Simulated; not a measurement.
**Single-point calculation of C2H5NOSi**

C2H5NOSi, SMILES NC1=C[SiH2]O1, computed with RKS B3LYP-D4/def2-TZVPP.

The geometry comes from this level: PBE0-D4/def2-TZVP. Figures and captions count atoms from 1; the log counts them from 0 in places.

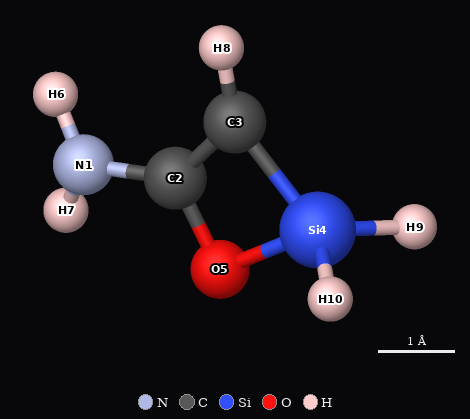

The structure as given in the input (ball-and-stick view, seen at a tilt; atoms are numbered from 1 in the order of the input).

## The input
```yaml
crystal:
  periodic: [false, false, false]
  atoms:
    - {symbol: N, position_ang: [-1.164864, 0.263556, -1.445453]}
    - {symbol: C, position_ang: [-0.326356, 0.053502, -0.405876]}
    - {symbol: C, position_ang: [-0.384573, -0.699420, 0.728865]}
    - {symbol: Si, position_ang: [1.291423, -0.082080, 0.995432]}
    - {symbol: O, position_ang: [0.885371, 0.689575, -0.495341]}
    - {symbol: H, position_ang: [-2.130177, 0.015092, -1.325210]}
    - {symbol: H, position_ang: [-0.972008, 1.065044, -2.021512]}
    - {symbol: H, position_ang: [-1.187428, -1.318295, 1.088214]}
    - {symbol: H, position_ang: [1.591641, 0.920084, 2.050390]}
    - {symbol: H, position_ang: [2.480071, -0.958257, 0.833490]}
basis:
  gaussian: {orbitals: def2-TZVPP}
hamiltonian: {xc: {name: B3LYP}, dispersion: d4}
output: {forces: true, orbitals: {seedname: orbitals}}
```

## Log
```
Functional definition: B3LYP
  name "B3LYP"
  cite "Stephens, Devlin, Chabalowski & Frisch, J. Phys. Chem. 98, 11623 (1994) doi:10.1021/j100096a001"
  cite "Becke, Phys. Rev. A 38, 3098 (1988) doi:10.1103/PhysRevA.38.3098"
  cite "Lee, Yang & Parr, Phys. Rev. B 37, 785 (1988) doi:10.1103/PhysRevB.37.785"
  cite "Vosko, Wilk & Nusair, Can. J. Phys. 58, 1200 (1980) doi:10.1139/p80-159"
  parameter a0 = 0.2
  parameter ax = 0.72
  parameter ac = 0.81
  exchange = (1 - a0 - ax)*slater_x + ax*b88_x + a0*exact_x
  correlation = (1 - ac)*vwn_rpa_c + ac*lyp_c
1252 factors; their error is unknown
mean field evaluation 1: about -13562.0627 eV, gradient 7.5e1 eV
mean field evaluation 2: about -13550.6309 eV, gradient 1.0e2 eV
mean field evaluation 4: about -13572.9977 eV, gradient 9.6e0 eV
mean field evaluation 8: about -13573.2013 eV, gradient 4.0e-1 eV
mean field evaluation 16: about -13573.2015 eV, gradient 2.7e-5 eV
mean field -13573.20148097 eV, -498.8059541793 hartree, gradient 2.7e-5 eV, S^2 0.000000; 0 other end points of the search recorded, 0 dependent functions left out
the calculation of the forces begins
reference -13573.20173638 eV, -498.8059635652 hartree; 23, 23 occupied and 213, 213 virtual orbitals, 1252 factors
Total energy: -13573.54114982 eV, -498.8184367793 hartree
Atom 0 at    -1.164864     0.263556    -1.445453 Å, force    -0.151556     0.023982    -0.171373 eV/Å
Atom 1 at    -0.326356     0.053502    -0.405876 Å, force    -0.251081    -0.145354     0.039915 eV/Å
Atom 2 at    -0.384573    -0.699420     0.728865 Å, force    -0.075179    -0.069639     0.053769 eV/Å
Atom 3 at     1.291423    -0.082080     0.995432 Å, force     0.310616    -0.018564     0.257070 eV/Å
Atom 4 at     0.885371     0.689575    -0.495341 Å, force     0.245260     0.159677    -0.064198 eV/Å
Atom 5 at    -2.130177     0.015092    -1.325210 Å, force    -0.017032     0.013923    -0.024720 eV/Å
Atom 6 at    -0.972008     1.065044    -2.021512 Å, force    -0.025946     0.004664    -0.016919 eV/Å
Atom 7 at    -1.187428    -1.318295     1.088214 Å, force     0.051389     0.044776    -0.030971 eV/Å
Atom 8 at     1.591641     0.920084     2.050390 Å, force    -0.014311    -0.067816    -0.060756 eV/Å
Atom 9 at     2.480071    -0.958257     0.833490 Å, force    -0.072161     0.054351     0.018184 eV/Å
Dipole moment:    -0.403776     0.064012    -0.115408 e Å
```

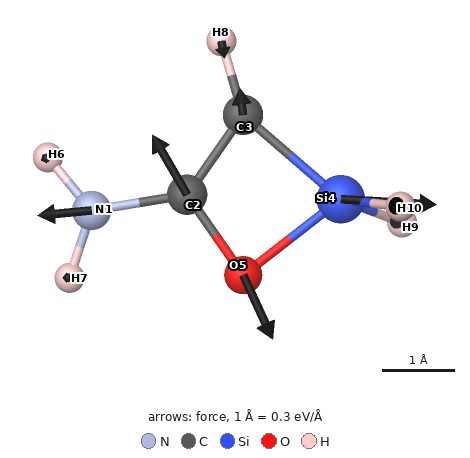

Forces on the atoms as black arrows (ball-and-stick view, seen at a tilt; atoms are numbered from 1 in the order of the input). The largest act on Si4 (0.40 eV/Å); O5 (0.30 eV/Å); C2 (0.29 eV/Å); N1 (0.23 eV/Å). The geometry is not a stationary point of this energy.

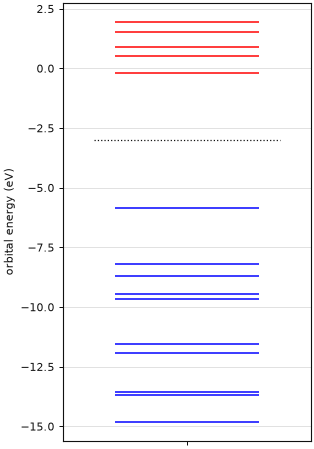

Orbital energies near the frontier; the dotted line parts filled from empty levels, and levels within 0.02 eV of each other stand side by side. Highest filled −5.87 eV, lowest empty −0.18 eV, 5.69 eV apart.

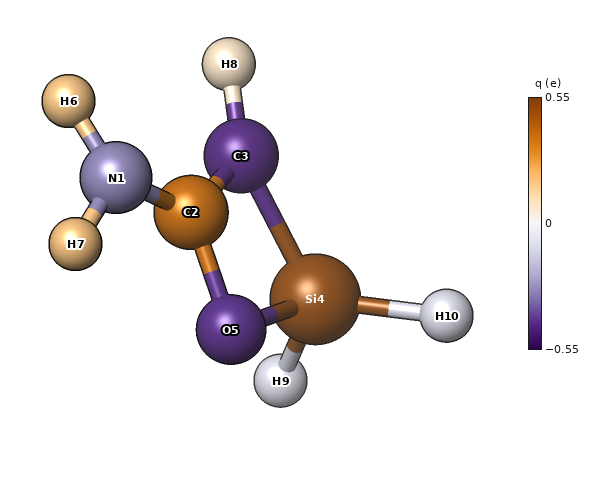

Mulliken charges, as the colour of each atom (ball-and-stick view, seen at a tilt; atoms are numbered from 1 in the order of the input). By element: N −0.28, C −0.46 to +0.39, Si +0.52, O −0.43 and H −0.09 to +0.17 e.

## Key numbers

| quantity | value |
| --- | --- |
| outcome | converged |
| total energy | −13573.5411 eV |
| mean-field energy | −13573.2017 eV |
| dispersion energy | −0.3394 eV |
| SCF solution under orbital rotations | stable |
| HOMO | −5.87 eV |
| LUMO | −0.18 eV |
| largest force (length of the vector) | 0.404 eV/Å |
| dipole moment | 2.04 D |
| hardware | 4 threads of Oxide Virtual Turin-like, 27 GiB of memory available, shared host |
| wall time | 3.7 s (CPU time 13 s) |
| peak memory | 0.63 GiB |
